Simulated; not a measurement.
## Where Mg_B puts its levels in the gap of MgB2C2 (Pnnm)

Wanted: the transition levels of a antisite in MgB2C2 (Pnnm), from a cell of 80 host atoms with 1 B taken out and 1 Mg put in.

Program: an electronic-structure code. Level of theory: place-levels on PBEsol runs: charge-transition levels and formation energies with image-charge correction and potential alignment at the atomic sites. Results are calculated unless marked as measured.

## (1) The structure

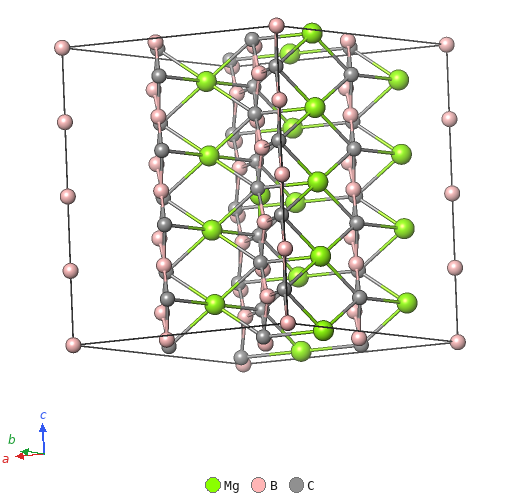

The starting structure, seen from a free direction (magnesium green, boron pink, carbon grey). Bonds to atoms that aren't drawn are left out. Some periodic images of atoms are drawn too.

The cell holds 80 atoms: 17 Mg, 31 B and 32 C. Its edges and angles: a = 8.529 Å, b = 8.529 Å, c = 11.064 Å, α = 90.0°, β = 90.0°, γ = 65.6°. It derives from MgB2C2 (space group Pnnm). Nearest the centre at fractional (0.423, 0.807, 0.500): Mg49 at 0.00 Å, C59 at 1.57 Å, C54 at 1.59 Å, C34 at 1.59 Å, Mg44 at 2.42 Å, Mg22 at 2.44 Å, Mg42 at 2.44 Å, B28 at 2.71 Å.

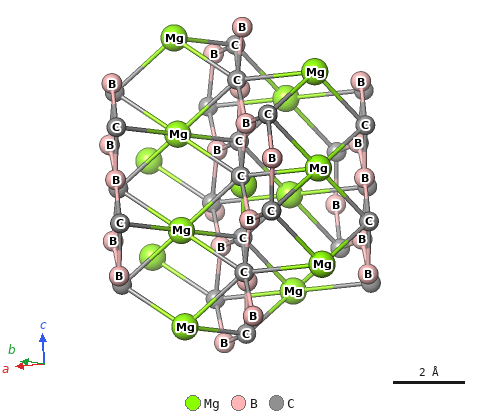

The atoms within 5 Å of the centre.

Structure file:

```xyz
80
Lattice="4.6170 7.1710 0.0000 -4.6170 7.1710 0.0000 0.0000 0.0000 11.0636" Properties=species:S:1:pos:R:3 pbc="T T T"
Mg   -2.3085    3.5855    1.3829
Mg    2.3085    3.5855    1.3829
Mg    0.0000    0.0000    0.0000
Mg    0.0000    7.1710    0.0000
B    -0.5350    5.2320    1.3829
B    -0.5350   12.4030    1.3829
B     0.5350    1.9390    1.3829
B     0.5350    9.1100    1.3829
B    -1.7735    8.8175    0.0000
B     2.8435    8.8175    0.0000
B    -2.8435    5.5245    0.0000
B     1.7735    5.5245    0.0000
C    -0.9958    1.5835    1.3829
C    -0.9958    8.7545    1.3829
C     0.9958    5.5875    1.3829
C     0.9958   12.7585    1.3829
C    -1.3128    5.1690    0.0000
C     3.3043    5.1690    0.0000
C    -3.3043    9.1730    0.0000
C     1.3128    9.1730    0.0000
Mg   -2.3085    3.5855    4.1488
Mg    2.3085    3.5855    4.1488
Mg    0.0000    0.0000    2.7659
Mg    0.0000    7.1710    2.7659
B    -0.5350    5.2320    4.1488
B    -0.5350   12.4030    4.1488
B     0.5350    1.9390    4.1488
B     0.5350    9.1100    4.1488
B    -1.7735    8.8175    2.7659
B     2.8435    8.8175    2.7659
B    -2.8435    5.5245    2.7659
B     1.7735    5.5245    2.7659
C    -0.9958    1.5835    4.1488
C    -0.9958    8.7545    4.1488
C     0.9958    5.5875    4.1488
C     0.9958   12.7585    4.1488
C    -1.3128    5.1690    2.7659
C     3.3043    5.1690    2.7659
C    -3.3043    9.1730    2.7659
C     1.3128    9.1730    2.7659
Mg   -2.3085    3.5855    6.9147
Mg    2.3085    3.5855    6.9147
Mg    0.0000    0.0000    5.5318
Mg    0.0000    7.1710    5.5318
B    -0.5350    5.2320    6.9147
B    -0.5350   12.4030    6.9147
B     0.5350    1.9390    6.9147
B     0.5350    9.1100    6.9147
Mg   -1.7735    8.8175    5.5318
B     2.8435    8.8175    5.5318
B    -2.8435    5.5245    5.5318
B     1.7735    5.5245    5.5318
C    -0.9958    1.5835    6.9147
C    -0.9958    8.7545    6.9147
C     0.9958    5.5875    6.9147
C     0.9958   12.7585    6.9147
C    -1.3128    5.1690    5.5318
C     3.3043    5.1690    5.5318
C    -3.3043    9.1730    5.5318
C     1.3128    9.1730    5.5318
Mg   -2.3085    3.5855    9.6806
Mg    2.3085    3.5855    9.6806
Mg    0.0000    0.0000    8.2977
Mg    0.0000    7.1710    8.2977
B    -0.5350    5.2320    9.6806
B    -0.5350   12.4030    9.6806
B     0.5350    1.9390    9.6806
B     0.5350    9.1100    9.6806
B    -1.7735    8.8175    8.2977
B     2.8435    8.8175    8.2977
B    -2.8435    5.5245    8.2977
B     1.7735    5.5245    8.2977
C    -0.9958    1.5835    9.6806
C    -0.9958    8.7545    9.6806
C     0.9958    5.5875    9.6806
C     0.9958   12.7585    9.6806
C    -1.3128    5.1690    8.2977
C     3.3043    5.1690    8.2977
C    -3.3043    9.1730    8.2977
C     1.3128    9.1730    8.2977
```

Known beforehand: the electronic dielectric constant, (10.49, 6.47, 9.37), and the static one, (15.98, 10.31, 13.23), computed on the host (DFPT, PBEsol).

The cell's shortest repeat is 8.5 Å.

## (2) What was run first

Levels follow from differences of total energies between charge states, each relaxed by itself.

The atoms start from small random displacements, which break the site symmetry. Forces are taken at the zone centre alone. The cell holds 1 electron more than the neutral one, with a uniform background that keeps it neutral on the whole.

One state's input; the others differ in charge, spin, start and seed, and in occupations where the table says so.

The input, qm1.relax/input.yaml:

```yaml
crystal:
  lattice:
    - [4.61704896, 7.1710112, 0.0]
    - [-4.61704896, 7.1710112, 0.0]
    - [0.0, 0.0, 2.76589616]
  atoms:
    - { symbol: Mg, position: [0.0, 0.5, 0.5] }
    - { symbol: Mg, position: [0.5, 0.0, 0.5] }
    - { symbol: Mg, position: [0.0, 0.0, 0.0] }
    - { symbol: Mg, position: [0.5, 0.5, 0.0] }
    - { symbol: B, position: [0.30686491, 0.42274145, 0.5] }
    - { symbol: B, position: [0.80686491, 0.92274145, 0.5] }
    - { symbol: B, position: [0.19313509, 0.07725855, 0.5] }
    - { symbol: B, position: [0.69313509, 0.57725855, 0.5] }
    - { symbol: B, position: [0.42274145, 0.80686491, 0.0] }
    - { symbol: B, position: [0.92274145, 0.30686491, 0.0] }
    - { symbol: B, position: [0.07725855, 0.69313509, 0.0] }
    - { symbol: B, position: [0.57725855, 0.19313509, 0.0] }
    - { symbol: C, position: [0.00257364, 0.21824658, 0.5] }
    - { symbol: C, position: [0.50257364, 0.71824658, 0.5] }
    - { symbol: C, position: [0.49742636, 0.28175342, 0.5] }
    - { symbol: C, position: [0.99742636, 0.78175342, 0.5] }
    - { symbol: C, position: [0.21824658, 0.50257364, 0.0] }
    - { symbol: C, position: [0.71824658, 0.00257364, 0.0] }
    - { symbol: C, position: [0.28175342, 0.99742636, 0.0] }
    - { symbol: C, position: [0.78175342, 0.49742636, 0.0] }
  supercell: [1, 1, 4]
  defects: [{ substitution: { at: 48, symbol: Mg } }]
total_charge: -1
basis:
  ecutwfc: 420
  xc_grid: 2
hamiltonian:
  xc: pbesol
kpoints:
  mp_grid: { grid: [1, 1, 1] }
scf:
  occupations: { method: fixed }
  max_iter: 100
output:
  forces: true
  charged_corrections:
    epsilon: [10.49, 6.47, 9.37]
    static_epsilon: [15.98, 10.31, 13.23]
relax:
  f_tol: 0.02
  max_steps: 80
  random_displacement: { seed: 1510 }
checkpoint:
  write: "../qm1.relax.run"
  compress: false
  write_wavefunctions: true
  write_every: 100000
```

Launch:

```
$ dft run input.yaml --threads 4 --pin off --max-ram 6594MiB --backend cpu --events-out ev --progress --plain --runs-dir out
```

The relaxed structure is kept and the sampling changed to a 2×2×2 shifted mesh.

The run of this state that the levels use, under PBEsol:

The input, qm1.point/input.yaml:

```yaml
crystal:
  checkpoint: "../qm1.relax.run"
  host: checkpoint
total_charge: -1
basis:
  ecutwfc: 420
  xc_grid: 2
hamiltonian:
  xc: pbesol
kpoints:
  mp_grid: { grid: [2, 2, 2], shift: [0.5, 0.5, 0.5] }
scf:
  occupations: { method: fermi_dirac, width: 0.01 }
  max_iter: 100
output:
  forces: true
  eigenvalues: true
  charged_corrections:
    epsilon: [10.49, 6.47, 9.37]
    static_epsilon: [15.98, 10.31, 13.23]
    defect_position: [0.423087, 0.806538, 0.5]
  eigenstates: { localisation: true }
  populations: true
  band_densities: [{ bands: [v1, v1] }, { bands: [c1, c1] }]
  write_density: true
  write_potential: true
  volumetric_format: npy
  elf: true
checkpoint:
  read: "../qm1.relax.run"
  write: "../qm1.point.run"
  compress: false
  write_wavefunctions: false
  write_every: 100000
```

Relaxations under PBEsol at the zone centre alone; times on 4 threads of Arm Neoverse V2, shared host:

```tsv
charge	moment (μB)	occupations	outcome	steps	largest displacement against the far atoms (Å)	time
−1	0	fixed	converged	9	1.02	28 s
0	1	fixed	converged	10	1.06	69 s
```

Single points under PBEsol at a 2×2×2 shifted mesh; times on 4 threads of Arm Neoverse V2, shared host:

```tsv
charge	moment (μB)	occupations	outcome	time
−1	0	fermi-dirac	converged	63 s
0	1	fermi-dirac	converged	2.2 min
```

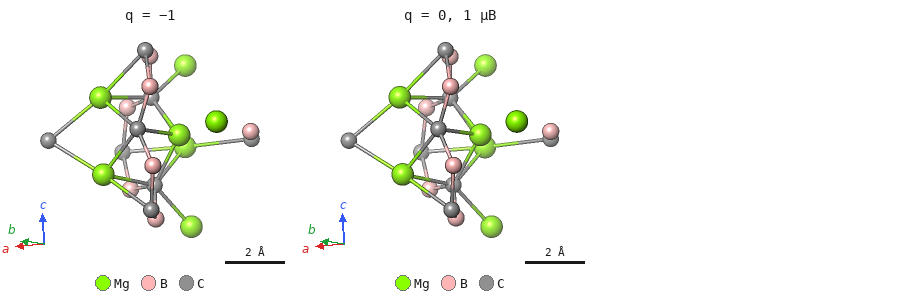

The structures near the centre after relaxation with PBEsol, by charge. Bonds to atoms that aren't drawn are left out.

Distances (Å) from Mg49 to the nearest atoms after relaxation with PBEsol:

```tsv
charge	moment (μB)	1.	2.	3.	4.	5.	6.
−1	0	C 2.11	C 2.11	C 2.13	B 2.45	Mg 2.59	B 2.70
0	1	C 2.12	C 2.15	C 2.15	B 2.41	Mg 2.65	B 2.71
```

## (3) place-levels, PBEsol

A charged cell interacts with its images and the background, and its potential has another zero than the host's. place-levels removes the first by a point-charge model, screened by the static dielectric constant since the ions have relaxed around the charge, and the second by comparing potentials at atoms far from the defect.

The host is a run of the defect-free crystal in the same cutoffs, grids and k-points, so that basis and sampling errors cancel in part in the differences. Chemical potentials are energies per atom of B (alpha-rhombohedral (B12)) and Mg (hcp), run with the same functional and cutoff.

The input, levels.point.yaml:

```yaml
host:
  run: host.point.run
states: [qm1.point.run, q0_M1.point.run]
geometry_from:
  qm1.point.run: qm1.relax.run
  q0_M1.point.run: q0_M1.relax.run
  host.point.run: host.relax.run
chemical_potentials:
  B:
    energy: -152.668189
    dataset: "<sha256 of the dataset>"
  Mg:
    energy: -1912.053531
    dataset: "<sha256 of the dataset>"
```

Launch:

```
$ dft place-levels levels.point.yaml -- --threads 4 --pin off --max-ram 6594MiB
```

Numbers of over 12 decimals in the logs are rounded to 6 here.

The program printed:

```text
[... repeated set-up lines and file paths are left out, and long positions are rounded to six places ...]
(0/-1) 0.688 eV above the valence edge, 0.584 eV under the conduction edge
formation energy of charge 0: +3.776 eV with the Fermi level at the valence edge
formation energy of charge -1: +4.464 eV with the Fermi level at the valence edge
  edges by pbesol of host.levels_from (<dir>), its mesh sampled to repeats of 18.47 Å (the valence edge +0.213 eV and the conduction edge -0.049 eV from those of the host's own run), gap 1.272 eV; the host is sampled to repeats of 18.47 Å
  the defect's cells are sampled to repeats of 18.47 Å, like sampling
  charge 0: +0.000 eV for its dipole among its images, +0.000 omitted
  charge -1: -45130.1340 eV with its correction of +0.065 eV, at epsilon [15.98, 10.31, 13.23], aligned at sites: +0.1055 eV, mean over 45 atomic sites at or beyond 4.26 Å from the host's site at [0.4227, 0.8060, 0.5000] by the defect at [0.4231, 0.8065, [...]
  of states[1] (q0_M1.point.run): its sublattices stand up to 0.0606 Å off the host's, which by the two runs' forces adds about +0.08 eV to its energy against the host's, and moves the band edges: relax the crystal first, and build the cells on it; [...]
  of states[0] (qm1.point.run): how wide its charge is, is not read beside other atoms or cores, and a band state would take no correction. [...]
Finding the band edges on the unit cell
scf.lower_state_search is light: the run mostly follows only what its SCF or, in some runs, a test of equal spin channels shows. [...]
Engine: dft, aarch64-unknown-linux-gnu
Pseudopotentials: kind: paw
Pseudopotential: Mg, paw, valence charge 10, recommended cutoff 420 eV (normal), Mg.paw, content sha256 <sha256 of the dataset>
Pseudopotential: B, paw, valence charge 3, recommended cutoff 420 eV (normal), B.paw, content sha256 <sha256 of the dataset>
Pseudopotential: C, paw, valence charge 4, recommended cutoff 420 eV (normal), C.paw, content sha256 <sha256 of the dataset>
Functional definition: PBEsol
  name "PBEsol"
  cite "Perdew et al., Phys. Rev. Lett. 100, 136406 (2008) doi:10.1103/PhysRevLett.100.136406"
  cite "Perdew, Burke & Ernzerhof, Phys. Rev. Lett. 77, 3865 (1996) doi:10.1103/PhysRevLett.77.3865"
  parent pbesol
  exchange = pbesol_x
  correlation = pbesol_c
Crystal: 20 atoms, lattice volume = 183.152 Å³
Basis set: ecut = 420 eV, 3581 PW (Γ), exchange–correlation on 120×120×40 points (8 copies of the dense FFT grid, shifted against one another)
Bands: 68, of which v1, the nominal top of the filled ones, is band 48 counted from 1 (47 counted from 0)
Symmetry: 16 space group operations
Space group: Pnnm (ITA 58), of the structure as read, at distance tolerance 5.7e-5 Å
k-points: 8 of 32
Non-local potential: Mg, projectors of the file, l = 0: 3, l = 1: 2, l = 2: 1
Non-local potential: B, projectors of the file, l = 0: 2, l = 1: 2, l = 2: 1
Non-local potential: C, projectors of the file, l = 0: 2, l = 1: 2, l = 2: 1
PAW form: soft (Blöchl's): semilocal exchange-correlation on the pseudo side does not see the compensation charge
PAW frozen core: Mg, regenerated for the run's functional, and the local potential with it (the file was generated under x = pbe(κ = 0.804, μ = 0.219515), c = pbe(β = 0.066725))
PAW frozen core: B, regenerated for the run's functional, and the local potential with it (the file was generated under x = pbe(κ = 0.804, μ = 0.219515), c = pbe(β = 0.066725))
PAW frozen core: C, regenerated for the run's functional, and the local potential with it (the file was generated under x = pbe(κ = 0.804, μ = 0.219515), c = pbe(β = 0.066725))
PAW one-centre angular grid: Mg, 110 points (default); XC on 64 Gauss nodes
PAW one-centre angular grid: B, 110 points (default); XC on 64 Gauss nodes
PAW one-centre angular grid: C, 110 points (default); XC on 64 Gauss nodes
Initial density: superposition of atomic densities (neutral atoms: chi_scale 0, normalization atom), corrected by the library's trained network
Initial wavefunctions: pseudopotential atomic-orbital guess
Functional: x = pbesol(κ = 0.804, μ = 0.123457), c = pbesol(β = 0.046)
SCF iter   1: F=—  HF=-10845.845984 eV  |F-HF|=—  |Δ(HF+E_count)|=         —  Δρ=5.94e-3  dr2=3.93e-2  ethr=1.77e-3  ⟨swp⟩=6.8  Hψ=2463  notcnv=0  defer=33
all-band conjugate gradients solve this SCF's bands
preconditioner: auto → Resta (q_TF=auto, 2.450 Å⁻¹)  ε∞=4.2  [insulator: Δε(μ)=1.544 eV  Ē_g=12.238 eV  σ=0.010 eV  W_gap=1.00  n_scr=48 (ndim 8)  ℏωp=22.0 eV  f_vac=0.004  D(μ)=0.00/eV (n_scr^D=0)  ε∞_Penn≈4.2]
SCF iter   2: F=—  HF=-10845.840071 eV  |F-HF|=—  |Δ(HF+E_count)|=   5.91e-3  Δρ=3.34e-3  dr2=1.31e-2  ethr=4.10e-5  ⟨swp⟩=2.1  Hψ=709  notcnv=0  defer=117
SCF iter   3: F=—  HF=-10845.838413 eV  |F-HF|=—  |Δ(HF+E_count)|=   1.66e-3  Δρ=5.38e-4  dr2=4.43e-4  ethr=1.36e-5  ⟨swp⟩=2.5  Hψ=754  notcnv=0  defer=118
SCF iter   4: F=—  HF=-10845.838326 eV  |F-HF|=—  |Δ(HF+E_count)|=   8.70e-5  Δρ=1.43e-4  dr2=2.68e-5  ethr=4.62e-7  ⟨swp⟩=2.0  Hψ=702  notcnv=0  defer=118
SCF iter   5: F=—  HF=-10845.838280 eV  |F-HF|=—  |Δ(HF+E_count)|=   4.58e-5  Δρ=3.36e-5  dr2=2.30e-6  ethr=2.79e-8  ⟨swp⟩=2.0  Hψ=760  notcnv=0  defer=118
SCF iter   6: F=—  HF=-10845.838282 eV  |F-HF|=—  |Δ(HF+E_count)|=   1.31e-6  Δρ=6.98e-6  dr2=1.10e-7  ethr=2.39e-9  ⟨swp⟩=2.0  Hψ=669  notcnv=0  defer=118
SCF iter   7: F=-10845.838282 eV  HF=-10845.838282 eV  |F-HF|=2.39e-9  |Δ(HF+E_count)|=   8.05e-8  Δρ=1.67e-6  dr2=8.46e-9  ethr=1.04e-10  ⟨swp⟩=9.5  Hψ=2038  notcnv=0
SCF 1 converged in 7 iterations: F = -10845.838282 eV  dr2 = 8.46e-9
  greatest PAW one-centre occupation: 1.000 electrons in one spin orbital (limit 2), on the Mg atom at site 3 (counted from 0), in its partial waves of l = 0
NSCF: frozen V_eff on 52 k-points
NSCF: frozen V_eff on 52 k-points
[...]
SCF converged after 7 iterations
Free energy (F): -10845.838282 eV
Harris-Foulkes:  -10845.838282 eV  (|F-HF|=2.39e-9)
Internal energy: -10845.838282 eV  (E = F + TS)
E sigma→0 (E₀):  -10845.838282 eV
Fermi energy:    8.694772 eV
--- Per-component energies (eV) ---
  E_band       = -1215.958234
  E_kinetic    = 1425.906524
  E_local      = -7549.121544  (includes V_loc(G=0)·N_el)
  E_nonlocal   = 692.338391
  E_hartree    = 2664.996649
  E_xc         = -759.536090
  E_vxc        = -937.908130  (∫ρ·V_xc dr)
  E_paw        = -2488.543591  (= ΣΔE_a)
  E_vpaw       = -177.171853  (= ΣTr[D̂ρ^β])
  E_aug_tail   = 0.000032  (compensation charges beyond the density's cutoff)
  E_ewald      = -4832.400592
  E_core_change = 0.521941  (= ΣΔE_core)
  E_smearing   = -0.000000  (= −TS)
  E_closure    = -0.000000  (closes the sum)
  Σ components = -10845.838282   (vs F -10845.838282, Δ=0.00e0)
  [band-id]    e_kinetic+e_local+e_nonlocal+2·e_hartree+e_vxc+e_vpaw+e_augmentation_tail = -1215.963283   (vs E_band -1215.958234, Δ=-5.05e-3)
--- Band table (eV; the first three rows and the last of 8) ---
  k-point 0: bands = ["-66.8058", "-66.8058", "-66.8058", "-66.8058", [... 60 left out ...] "16.5329", "16.5329", "16.6332", "16.7449"]
  k-point 1: bands = ["-66.8037", "-66.8037", "-66.8037", "-66.8037", [... 60 left out ...] "16.9350", "17.0863", "17.5204", "17.7880"]
  [... further k-points left out ...]
  band table: 68 of 68 bands, residual norms ≤ 1.0e-3 eV; checked for missing levels (by up to 7 random probe vectors, on a GPU possibly others besides, in at most 1 round, or by a solve in the whole basis): settled at every k-point
Analysis tables were printed to stdout; those that stand in <dir> are files there too
```

Run time: 31 s. Hardware: 4 threads of Arm Neoverse V2, shared host.

The column dr2 measures how far the density is from self-consistency, as an energy; F and HF (Harris–Foulkes) agree once it is small.

Under PBEsol the gap is 1.27 eV, (0/−1) 0.69 eV.

Levels between the charges placed, in eV above the valence top:

```tsv
	gap (eV)	(0/−1)
PBEsol	1.27	0.69
```

Corrections by state:

```tsv
charge	moment (μB)	image terms and alignment (eV)	band filling (eV)	ε used	over the lowest of its charge, as the program ranks them, band filling apart (eV)
0	1.0	0.000	-	-	0.000
−1	0.0	0.065	-	principal values (10.31, 13.23, 15.98)	0.000
```

From the program's caveats on the states, each cut to its opening words:

- charge 0 (1 μB): its sublattices stand up to 0.0606 Å off the host's, which by the two runs' forces adds about +0.08 eV to its energy against the host's, and moves the band [...]
- charge 0 (1 μB): its displacements don't fall off away from the defect: farther atoms stand 0.039 Å off the host's places
- charge −1: how wide its charge is, is not read beside other atoms or cores, and a band state would take no correction
- charge −1: the host's ions (past the first shell or, of a walk that freed a part, those that it held) aren't shown at rest: they stand up to 0.384 Å off their sites, 1.15 [...]
- charge −1: its sublattices stand up to 0.0521 Å off the host's, which by the two runs' forces adds about +0.01 eV to its energy against the host's, and moves the band [...]

Chemical potentials of the elements' reference phases, run alike. Formation energies (elemental references), with the Fermi level at the valence top and at the conduction bottom (gap 1.27 eV):

```tsv
charge	at valence top (eV)	at conduction bottom (eV)	correction included (eV)
0	3.78	3.78	0.00
−1	4.46	3.19	0.07
```

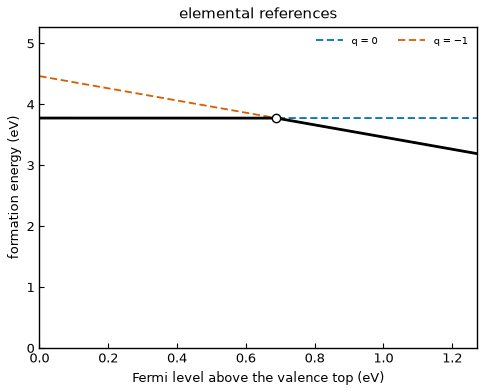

Formation energy against Fermi level; the thick line follows the lowest charge state and circles mark the transition levels.

(Continued in part 2 of 2.)

[Logs are printed without paths, hosts, clocks, repeated set-up lines and the standing remarks that a program may print on its own settings, such as how far it seeks lower states.]

[Hosts, paths, dates, database ids (printed as entryN), source tags and the programs' standing remarks are cut or masked in the printed files.]

[Where a table of states has a column of steps, it counts the stored structures, which are thinned; the runs took as many ionic steps or more.]

[A defect's name tells the site on which it was built; relaxed atoms can leave that site.]

[For some hosts the program warned that the k-mesh of the response run may be too coarse for force constants and the static dielectric constant; such warnings are not shown here.]
